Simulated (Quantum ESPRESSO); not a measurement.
# MgTe (P6_3mc): phonons against volume, part 5 of 9

Which modes of MgTe drive its thermal expansion?

Quantum ESPRESSO 7.5; DFT PBE, scalar-relativistic, plane waves, SSSP efficiency pseudopotentials.

So far. Step 4 (Ground state at this cell): On a basis chosen for the relaxed cell the pressure is 3.3e-4 GPa, small enough for phonons. Step 5 (Zone-centre response): The Born charges sum to zero within 0.060 e; the rest is removed before use. Acoustic frequencies in this log differ from zero by the error of the sum rule, which ph.x does not impose.

### Step 6. Forces on a displaced cell, k-mesh 3×3×3

System of this step: MgTe. The cell holds 16 atoms: 8 Mg and 8 Te. Cell: a = 9.211 Å, b = 9.211 Å, c = 7.494 Å, α = 90.0°, β = 90.0°, γ = 120.0°. It derives from MgTe, repeated 2×2×1.

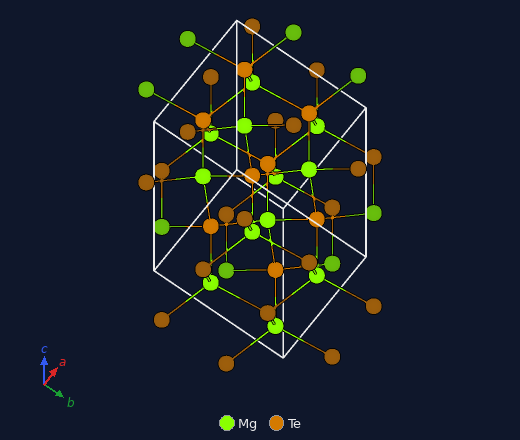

The cell of this step (magnesium green, tellurium orange). Some periodic images of atoms are drawn too.

disp-00002.in reads:

```
&CONTROL
  calculation = 'scf'
  prefix      = 'x'
  outdir      = './tmp'
  pseudo_dir  = './pseudo'
  tprnfor     = .true.
  disk_io     = 'none'
/
&SYSTEM
  ibrav       = 0
  nat         = 16
  ntyp        = 2
  ecutwfc     = 60.0
  ecutrho     = 480.0
  occupations = 'fixed'
  nbnd        = 34
/
&ELECTRONS
  conv_thr         = 1.0d-11
  mixing_beta      = 0.7
  electron_maxstep = 100
/
ATOMIC_SPECIES
 Mg     24.3050  Mg.upf
 Te    127.6000  Te.upf
CELL_PARAMETERS angstrom
     9.210900340    0.000000000    0.000000000
    -4.605450170    7.976873686    0.000000000
     0.000000000    0.000000000    7.494441828
ATOMIC_POSITIONS crystal
 Mg     0.164982407   0.333333333   0.002597078
 Mg     0.666666667   0.333333333   0.004281338
 Mg     0.166666667   0.833333333   0.004281338
 Mg     0.666666667   0.833333333   0.004281338
 Mg     0.333333333   0.166666667   0.504281338
 Mg     0.833333333   0.166666667   0.504281338
 Mg     0.333333333   0.666666667   0.504281338
 Mg     0.833333333   0.666666667   0.504281338
 Te     0.166666667   0.333333333   0.380718662
 Te     0.666666667   0.333333333   0.380718662
 Te     0.166666667   0.833333333   0.380718662
 Te     0.666666667   0.833333333   0.380718662
 Te     0.333333333   0.166666667   0.880718662
 Te     0.833333333   0.166666667   0.880718662
 Te     0.333333333   0.666666667   0.880718662
 Te     0.833333333   0.666666667   0.880718662
K_POINTS automatic
 3 3 3 0 0 0
```

Command:

```console
$ OMP_NUM_THREADS=1 mpirun -n 2 pw.x -nk 2 -in disp-00002.in > disp-00002.out
```

The program printed:

```text
[banner, memory and clock lines left out]
Program PWSCF v.7.5

     file Mg.upf: wavefunction(s)  3S renormalized

     G-vector sticks info

     bravais-lattice index     =            0
     lattice parameter (alat)  =      17.4061  a.u.
     unit-cell volume          =    3715.9571 (a.u.)^3
     number of atoms/cell      =           16
     number of atomic types    =            2
     number of electrons       =        64.00
     number of Kohn-Sham states=           34
     kinetic-energy cutoff     =      60.0000  Ry
     charge density cutoff     =     480.0000  Ry
     scf convergence threshold =      1.0E-11
     mixing beta               =       0.7000
     number of iterations used =            8  plain     mixing
     Exchange-correlation= SLA  PW   PBE  PBE
                           (   1   4   3   4   0   0   0)

     celldm(1)=  17.406079  celldm(2)=   0.000000  celldm(3)=   0.000000
     celldm(4)=   0.000000  celldm(5)=   0.000000  celldm(6)=   0.000000

     crystal axes: (cart. coord. in units of alat)
               a(1) = (   1.000000   0.000000   0.000000 )
               a(2) = (  -0.500000   0.866025   0.000000 )
               a(3) = (   0.000000   0.000000   0.813649 )

     reciprocal axes: (cart. coord. in units 2 pi/alat)
               b(1) = (  1.000000  0.577350 -0.000000 )
               b(2) = (  0.000000  1.154701  0.000000 )
               b(3) = (  0.000000 -0.000000  1.229031 )

     PseudoPot. # 1 for Mg read from file:
     ./pseudo/Mg.upf
     Pseudo is Projector augmented-wave + core cor, Zval =  2.0
     Shape of augmentation charge: PSQ
     Using radial grid of 1129 points,  4 beta functions with:
                l(1) =   0
                l(2) =   0
                l(3) =   1
                l(4) =   1
     Q(r) pseudized with 0 coefficients

     PseudoPot. # 2 for Te read from file:
     ./pseudo/Te.upf
     Pseudo is Ultrasoft + core correction, Zval =  6.0
     Using radial grid of  891 points,  5 beta functions with:
                l(1) =   0
                l(2) =   0
                l(3) =   1
                l(4) =   1
                l(5) =   2
     Q(r) pseudized with  6 coefficients,  rinner =    1.800   1.800   1.800
                                                       1.800   1.800

     atomic species   valence    mass     pseudopotential
     Mg                2.00    24.30500     Mg( 1.00)
     Te                6.00   127.60000     Te( 1.00)

     No symmetry found

   Cartesian axes

     site n.     atom                  positions (alat units)
         1        Mg     tau(   1) = (  -0.0016843   0.2886751   0.0021131  )
         2        Mg     tau(   2) = (   0.5000000   0.2886751   0.0034835  )
         3        Mg     tau(   3) = (  -0.2500000   0.7216878   0.0034835  )
         4        Mg     tau(   4) = (   0.2500000   0.7216878   0.0034835  )
         5        Mg     tau(   5) = (   0.2500000   0.1443376   0.4103081  )
         6        Mg     tau(   6) = (   0.7500000   0.1443376   0.4103081  )
         7        Mg     tau(   7) = (  -0.0000000   0.5773503   0.4103081  )
         8        Mg     tau(   8) = (   0.5000000   0.5773503   0.4103081  )
         9        Te     tau(   9) = (   0.0000000   0.2886751   0.3097714  )
        10        Te     tau(  10) = (   0.5000000   0.2886751   0.3097714  )
        11        Te     tau(  11) = (  -0.2500000   0.7216878   0.3097714  )
        12        Te     tau(  12) = (   0.2500000   0.7216878   0.3097714  )
        13        Te     tau(  13) = (   0.2500000   0.1443376   0.7165960  )
        14        Te     tau(  14) = (   0.7500000   0.1443376   0.7165960  )
        15        Te     tau(  15) = (  -0.0000000   0.5773503   0.7165960  )
        16        Te     tau(  16) = (   0.5000000   0.5773503   0.7165960  )

     number of k points=    14
                       cart. coord. in units 2pi/alat
        k(    1) = (   0.0000000   0.0000000   0.0000000), wk =   0.0740741
        k(    2) = (   0.0000000   0.0000000   0.4096770), wk =   0.1481481
        k(    3) = (   0.0000000   0.3849002   0.0000000), wk =   0.1481481
        k(    4) = (   0.0000000   0.3849002   0.4096770), wk =   0.1481481
        k(    5) = (   0.3333333   0.5773503   0.0000000), wk =   0.1481481
        k(    6) = (   0.3333333   0.5773503   0.4096770), wk =   0.1481481
        k(    7) = (  -0.3333333   0.1924501   0.0000000), wk =   0.1481481
        k(    8) = (   0.3333333   0.1924501   0.0000000), wk =   0.1481481
        k(    9) = (   0.0000000  -0.3849002   0.4096770), wk =   0.1481481
        k(   10) = (  -0.3333333   0.1924501   0.4096770), wk =   0.1481481
        k(   11) = (   0.3333333   0.1924501   0.4096770), wk =   0.1481481
        k(   12) = (  -0.3333333  -0.1924501   0.4096770), wk =   0.1481481
        k(   13) = (   0.3333333  -0.1924501   0.4096770), wk =   0.1481481
        k(   14) = (  -0.3333333  -0.5773503   0.4096770), wk =   0.1481481

     Dense  grid:   659967 G-vectors     FFT dimensions: ( 125, 125, 100)

     Smooth grid:   233289 G-vectors     FFT dimensions: (  90,  90,  72)

     Initial potential from superposition of free atoms

     starting charge      63.9909, renormalised to      64.0000
     Starting wfcs are   64 randomized atomic wfcs
     Checking if some PAW data can be deallocated...

     per-process dynamical memory:   410.5 Mb

     Self-consistent Calculation

     iteration #  1     ecut=    60.00 Ry     beta= 0.70
     Davidson diagonalization with overlap
     ethr =  1.00E-02,  avg # of iterations =  2.0

     Threshold (ethr) on eigenvalues was too large:
     Diagonalizing with lowered threshold

     Davidson diagonalization with overlap
     ethr =  7.64E-04,  avg # of iterations =  2.0

     total energy              =    -481.84235358 Ry
     estimated scf accuracy    <       0.45909907 Ry

     iteration #  2     ecut=    60.00 Ry     beta= 0.70
     Davidson diagonalization with overlap
     ethr =  7.17E-04,  avg # of iterations =  2.0

     total energy              =    -481.95985293 Ry
     estimated scf accuracy    <       0.04947693 Ry

     iteration #  3     ecut=    60.00 Ry     beta= 0.70
     Davidson diagonalization with overlap
     ethr =  7.73E-05,  avg # of iterations =  6.3

     total energy              =    -481.96544524 Ry
     estimated scf accuracy    <       0.00347859 Ry

     iteration #  4     ecut=    60.00 Ry     beta= 0.70
     Davidson diagonalization with overlap
     c_bands:  1 eigenvalues not converged
     c_bands:  1 eigenvalues not converged
     ethr =  5.44E-06,  avg # of iterations = 12.5

     total energy              =    -481.96704069 Ry
     estimated scf accuracy    <       0.00140853 Ry

     iteration #  5     ecut=    60.00 Ry     beta= 0.70
     Davidson diagonalization with overlap
     ethr =  2.20E-06,  avg # of iterations =  9.7

     total energy              =    -481.96727650 Ry
     estimated scf accuracy    <       0.00013220 Ry

     iteration #  6     ecut=    60.00 Ry     beta= 0.70
     Davidson diagonalization with overlap
     ethr =  2.07E-07,  avg # of iterations =  7.1

     total energy              =    -481.96748030 Ry
     estimated scf accuracy    <       0.00000347 Ry

     iteration #  7     ecut=    60.00 Ry     beta= 0.70
     Davidson diagonalization with overlap
     ethr =  5.42E-09,  avg # of iterations =  7.4

     total energy              =    -481.96748438 Ry
     estimated scf accuracy    <       0.00000028 Ry

     iteration #  8     ecut=    60.00 Ry     beta= 0.70
     Davidson diagonalization with overlap
     ethr =  4.33E-10,  avg # of iterations =  8.1

     total energy              =    -481.96748468 Ry
     estimated scf accuracy    <       0.00000108 Ry

     iteration #  9     ecut=    60.00 Ry     beta= 0.70
     Davidson diagonalization with overlap
     ethr =  4.33E-10,  avg # of iterations =  3.4

     total energy              =    -481.96748466 Ry
     estimated scf accuracy    <       0.00000016 Ry

     iteration # 10     ecut=    60.00 Ry     beta= 0.70
     Davidson diagonalization with overlap
     ethr =  2.52E-10,  avg # of iterations =  3.7

     total energy              =    -481.96748473 Ry
     estimated scf accuracy    <       0.00000002 Ry

     iteration # 11     ecut=    60.00 Ry     beta= 0.70
     Davidson diagonalization with overlap
     ethr =  2.73E-11,  avg # of iterations =  5.6

     total energy              =    -481.96748473 Ry
     estimated scf accuracy    <          7.0E-09 Ry

     iteration # 12     ecut=    60.00 Ry     beta= 0.70
     Davidson diagonalization with overlap
     ethr =  1.10E-11,  avg # of iterations =  4.6

     total energy              =    -481.96748473 Ry
     estimated scf accuracy    <          2.9E-11 Ry

     iteration # 13     ecut=    60.00 Ry     beta= 0.70
     Davidson diagonalization with overlap
     c_bands:  1 eigenvalues not converged
     ethr =  1.00E-13,  avg # of iterations = 12.4

     End of self-consistent calculation

          k = 0.0000 0.0000 0.0000 ( 29171 PWs)   bands (ev):

    -8.0248  -7.4753  -7.4684  -7.4630  -7.4498  -7.2736  -7.2672  -7.2627
    -1.0364  -0.8842  -0.8796  -0.8763  -0.4371  -0.4317  -0.4289   0.2199
     0.2247   0.2296   0.9348   0.9366   0.9390   1.1577   1.1630   1.1671
     1.6426   1.6477   1.6893   1.6910   1.6931   2.1131   2.1168   2.1260
     4.5029   5.0363

          k = 0.0000 0.0000 0.4097 ( 29189 PWs)   bands (ev):

    -7.8981  -7.6139  -7.4241  -7.4170  -7.4124  -7.3225  -7.3163  -7.3117
    -1.0097  -1.0056  -1.0034  -0.7934  -0.7891  -0.7870  -0.4671   0.8422
     0.8458   0.8501   0.9456   1.0936   1.0956   1.0980   1.4248   1.4289
     1.4330   1.4648   1.4667   1.4693   1.7518   1.7558   1.9860   1.9897
     5.2909   5.4330

          k = 0.0000 0.3849 0.0000 ( 29171 PWs)   bands (ev):

    -7.9139  -7.6498  -7.4776  -7.4735  -7.3915  -7.2884  -7.2636  -7.2605
    -0.8733  -0.6645  -0.6617  -0.6326  -0.3259  -0.3218  -0.1068   0.1229
     0.2216   0.2244   0.5414   0.5437   0.8211   1.0802   1.1974   1.2212
     1.2255   1.2754   1.2772   1.4240   1.5787   1.7965   1.9998   2.0147
     5.4012   5.4944

          k = 0.0000 0.3849 0.4097 ( 29146 PWs)   bands (ev):

    -7.7969  -7.5646  -7.5375  -7.4243  -7.4202  -7.3828  -7.3170  -7.3132
    -0.8293  -0.8256  -0.6982  -0.6461  -0.6426  -0.4266  -0.3670   0.5347
     0.5375   0.5569   0.6751   0.9216   0.9248   1.0730   1.0771   1.0863
     1.2327   1.5300   1.5509   1.5524   1.5576   1.5862   1.6573   1.8474
     5.3678   5.8602

          k = 0.3333 0.5774 0.0000 ( 29118 PWs)   bands (ev):

[...]
6.2637   6.2664

          k = 0.3333 0.5774 0.4097 ( 29142 PWs)   bands (ev):

[...]
5.9960   5.9981

          k =-0.3333 0.1925 0.0000 ( 29171 PWs)   bands (ev):

[...]
5.4010   5.4930

          k = 0.3333 0.1925 0.0000 ( 29171 PWs)   bands (ev):

[...]
5.4013   5.4959

          k = 0.0000-0.3849 0.4097 ( 29146 PWs)   bands (ev):

[...]
5.3699   5.8627

          k =-0.3333 0.1925 0.4097 ( 29146 PWs)   bands (ev):

[...]
5.3700   5.6754

          k = 0.3333 0.1925 0.4097 ( 29146 PWs)   bands (ev):

[...]
5.3697   5.6742

          k =-0.3333-0.1925 0.4097 ( 29146 PWs)   bands (ev):

[...]
5.3687   5.6751

          k = 0.3333-0.1925 0.4097 ( 29146 PWs)   bands (ev):

    -7.7969  -7.5652  -7.5367  -7.4275  -7.4169  -7.3827  -7.3202  -7.3102
    -0.8312  -0.8255  -0.6981  -0.6482  -0.6425  -0.4260  -0.3648   0.5346
     0.5411   0.5564   0.6761   0.9220   0.9237   1.0731   1.0791   1.0855
     1.2312   1.5302   1.5486   1.5520   1.5577   1.5856   1.6593   1.8461
     5.3668   5.6731

          k =-0.3333-0.5774 0.4097 ( 29142 PWs)   bands (ev):

    -7.6342  -7.6281  -7.6219  -7.4270  -7.4212  -7.4152  -7.3184  -7.3105
    -0.6945  -0.6887  -0.5273  -0.5240  -0.5208  -0.0912  -0.0901  -0.0875
     0.0436   0.5063   0.7603   0.7625   0.7651   1.0532   1.0582   1.0617
     1.3382   1.3416   1.4231   1.4275   1.4324   1.6464   1.6502   1.6546
     5.9943   5.9970

     highest occupied, lowest unoccupied level (ev):     2.1260    4.5029

!    total energy              =    -481.96748474 Ry
     estimated scf accuracy    <          5.5E-12 Ry

     The total energy is the sum of the following terms:
     one-electron contribution =      10.18486555 Ry
     hartree contribution      =      18.55722557 Ry
     xc contribution           =    -128.70790341 Ry
     ewald contribution        =    -131.73644284 Ry
     one-center paw contrib.   =    -250.26522960 Ry

     convergence has been achieved in  13 iterations

     Forces acting on atoms (cartesian axes, Ry/au):

     atom    1 type  1   force =     0.00273132    0.00004692    0.00205357
     atom    2 type  1   force =    -0.00036658    0.00009304    0.00010473
     atom    3 type  1   force =    -0.00004400    0.00018589    0.00000506
     atom    4 type  1   force =     0.00011746   -0.00027981    0.00020578
     atom    5 type  1   force =    -0.00009097    0.00000051    0.00004029
     atom    6 type  1   force =     0.00017172    0.00015083   -0.00028511
     atom    7 type  1   force =    -0.00008981   -0.00015173   -0.00012203
     atom    8 type  1   force =     0.00006342    0.00000015   -0.00003819
     atom    9 type  2   force =    -0.00018282   -0.00000002   -0.00122729
     atom   10 type  2   force =     0.00007478   -0.00001184   -0.00002200
     atom   11 type  2   force =     0.00000266   -0.00004158   -0.00004851
     atom   12 type  2   force =    -0.00001795    0.00005357    0.00000499
     atom   13 type  2   force =    -0.00071847    0.00036975    0.00017689
     atom   14 type  2   force =    -0.00156727   -0.00086716   -0.00062047
     atom   15 type  2   force =    -0.00007193    0.00045153   -0.00020641
     atom   16 type  2   force =    -0.00001157   -0.00000006   -0.00002129

     Total force =     0.004276     Total SCF correction =     0.000002
     Message from routine punch:
     Nothing written, as per user request (disk_io='none')
```

It took 5.1 min on 2 MPI ranks of Arm Neoverse V2, shared host.

Numbers from this step:

```
gap on the k-mesh : 2.377 eV
```

Force by atom:

| atom | x (eV/Å) | y (eV/Å) | z (eV/Å) | size |
| --- | --- | --- | --- | --- |
| Mg1 | 0.0702 | 0.0012 | 0.0528 | 0.0879 |
| Mg2 | -0.0094 | 0.0024 | 0.0027 | 0.0101 |
| Mg3 | -0.0011 | 0.0048 | 0.0001 | 0.0049 |
| Mg4 | 0.0030 | -0.0072 | 0.0053 | 0.0094 |
| Mg5 | -0.0023 | 0.0000 | 0.0010 | 0.0026 |
| Mg6 | 0.0044 | 0.0039 | -0.0073 | 0.0094 |
| Mg7 | -0.0023 | -0.0039 | -0.0031 | 0.0055 |
| Mg8 | 0.0016 | 0.0000 | -0.0010 | 0.0019 |
| Te9 | -0.0047 | 0.0000 | -0.0316 | 0.0319 |
| Te10 | 0.0019 | -0.0003 | -0.0006 | 0.0020 |
| Te11 | 0.0001 | -0.0011 | -0.0013 | 0.0016 |
| Te12 | -0.0005 | 0.0014 | 0.0001 | 0.0015 |
| Te13 | -0.0185 | 0.0095 | 0.0046 | 0.0213 |
| Te14 | -0.0403 | -0.0223 | -0.0159 | 0.0487 |
| Te15 | -0.0019 | 0.0116 | -0.0053 | 0.0129 |
| Te16 | -0.0003 | 0.0000 | -0.0006 | 0.0006 |

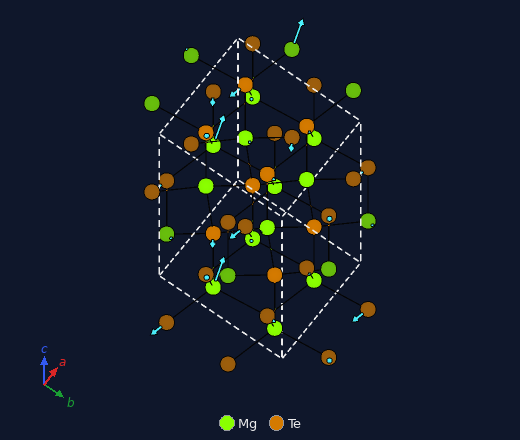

Force as arrows, the longest 0.0879 eV/Å. Some periodic images of atoms are drawn too.

At this level the gap is 2.38 eV on the k-mesh of the self-consistent run, which can miss the band edges.

### Step 7. A displaced supercell, k-mesh 3×3×3

One atom (for the harmonic constants) or a pair of atoms (for the cubic ones) is moved by a few hundredths of an ångström; the forces on all atoms give a column of force constants. The threshold is tight because the forces are small.

disp-00001.in, as its differences from disp-00002.in of step 6:

```diff
@@ -30,3 +30,3 @@
 ATOMIC_POSITIONS crystal
- Mg     0.164982407   0.333333333   0.002597078
+ Mg     0.168350927   0.333333333   0.005965598
  Mg     0.666666667   0.333333333   0.004281338
```

Command:

```console
$ OMP_NUM_THREADS=1 mpirun -n 2 pw.x -nk 2 -in disp-00001.in > disp-00001.out
```

The program printed:

```text
[banner, memory and clock lines left out]
Program PWSCF v.7.5

     file Mg.upf: wavefunction(s)  3S renormalized

     G-vector sticks info

     bravais-lattice index     =            0
     lattice parameter (alat)  =      17.4061  a.u.
     unit-cell volume          =    3715.9571 (a.u.)^3
     number of atoms/cell      =           16
     number of atomic types    =            2
     number of electrons       =        64.00
     number of Kohn-Sham states=           34
[...]
atom    1 type  1   force =    -0.00262688    0.00004517   -0.00205910
     atom    2 type  1   force =     0.00036546   -0.00009525   -0.00008658
     atom    3 type  1   force =     0.00004638   -0.00018457    0.00001414
[...]
atom   15 type  2   force =     0.00007489   -0.00045937    0.00019282
     atom   16 type  2   force =     0.00001127    0.00000002    0.00000106

     Total force =     0.004172     Total SCF correction =     0.000000
     Message from routine punch:
     Nothing written, as per user request (disk_io='none')
[key lines of the parts left out:]
!    total energy              =    -481.96748603 Ry
convergence has been achieved in  14 iterations
```

The job ended after 5.4 min (2 MPI ranks; 11 min of CPU time).

[end of part 5 of 9]

[Logs are printed without paths, hosts, clocks, repeated set-up lines and the standing remarks that a program may print on its own settings, such as how far it seeks lower states.]

[Hosts, paths, dates, database ids (printed as entryN), source tags and the programs' standing remarks are cut or masked in the printed files.]

[A step with changed settings may run another functional than the one named; its input shows which.]

[Of the runs on displaced cells, only some may be shown.]
